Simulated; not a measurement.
## LaSi3Ir (I4mm): vibrational entropy S against temperature, fitted and tested on a withheld row

System: LaSi3Ir (I4mm), 1 La, 3 Si and 1 Ir in the cell. Cell as run: a = 5.756, b = 5.756, c = 5.756 Å, angles 136.6, 136.6, 63.0°, 5 atoms. From the study “LaSi3Ir (I4mm): from the cell to its phonons”.

Method: DFT PBEsol, scalar-relativistic, plane waves, PAW; PAW set soft_1. Settings shared by all rows: cutoff 420 eV, 12×12×12 k-mesh, 4×4×4 q-mesh, Methfessel-Paxton occupations, smearing width 0.2 eV, PAW set soft 1. The program's warnings: phonon interpolation lacks quadrupole term. Spin-orbit coupling is left out, which can matter for the heavy elements here. These are harmonic frequencies at zero temperature: anharmonic shifts, linewidths and thermal expansion are left out.

Harmonic thermodynamic functions per atom, from the density of states. Interpolated from a 4×4×4 q mesh.

The table, with one value held back:

```tsv
temperature (K)	vibrational entropy S (J/mol-atom/K)
0	0.00
50	2.29
100	8.44
200	19.86
300	28.46
400	35.06
500	?
600	44.75
700	48.50
800	51.77
900	54.66
1000	57.26
```

Q: What vibrational entropy S should the row at temperature = 500 K hold? Fit a suitable law to the other rows.

**Law.** At high temperature the harmonic entropy is S = 3R [ln(T/θ₀) + 1] + b/T², with kθ₀ the geometric mean of ħω, so S − 3R ln T is a straight line in 1/T² (3R = 24.943 J/(mol K), T in K). Only rows from 300 K up are used. In symbols, S − 3R ln T = c0 + c1 (10⁴/T²), with vibrational entropy S in J/mol-atom/K.

**Fit.** Least squares on 7 rows: the means are 0.0371096 for 10⁴/T² and -114.706 for S − 3R ln T; the sums about the means are Sxx = 0.00829651 and Sxy = 0.100979. So c1 = Sxy/Sxx = 12.1712 and c0 = -114.706 − c1 × 0.0371096 = -115.158.

```tsv
temperature (K)	10⁴/T²	S − 3R ln T	computed	fit	computed − fit
300	0.11111	-113.8117	28.46	28.466	-0.006
400	0.0625	-114.3875	35.06	35.050	0.010
600	0.027778	-114.8112	44.75	44.741	0.009
700	0.020408	-114.9062	48.50	48.497	0.003
800	0.015625	-114.9669	51.77	51.769	0.001
900	0.012346	-115.0149	54.66	54.667	-0.007
1000	0.01	-115.0429	57.26	57.267	-0.007
```

The intercept is 3R (1 − ln θ₀), so θ₀ = exp(1 − c0/3R) = 275 K, or 191 cm⁻¹.

**Prediction.** At temperature = 500 K, 10⁴/T² = 0.04, the fit gives S − 3R ln T = -114.6712, so the law predicts 40.342 J/mol-atom/K. The computed value is 40.35 J/mol-atom/K, 0.008 above the prediction (under 0.1 % of it). The row lies between fitted rows, so this is an interpolation.

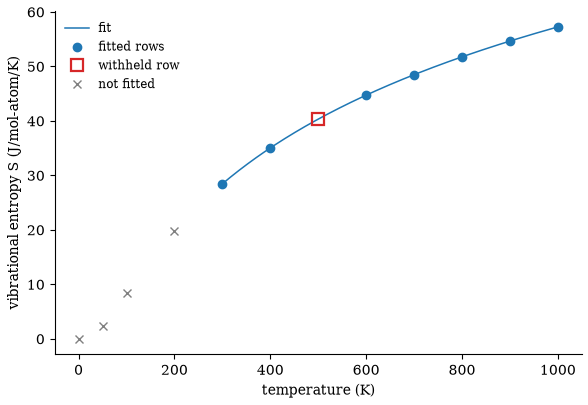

The rows, the fitted law and the withheld row.

Measured cost: 29 s on 1 × NVIDIA GB200 (shared by up to 2 runs) with 16 threads of Arm Neoverse V2, shared host (DFPT phonons, PBEsol, LaSi3Ir, 5 atoms, k-mesh 12×12×12, cutoff 420 eV, q-mesh 4×4×4).

[Logs are printed without paths, hosts, clocks, repeated set-up lines and the standing remarks that a program may print on its own settings, such as how far it seeks lower states.]

[Hosts, paths, dates, database ids (printed as entryN), source tags and the programs' standing remarks are cut or masked in the printed files.]
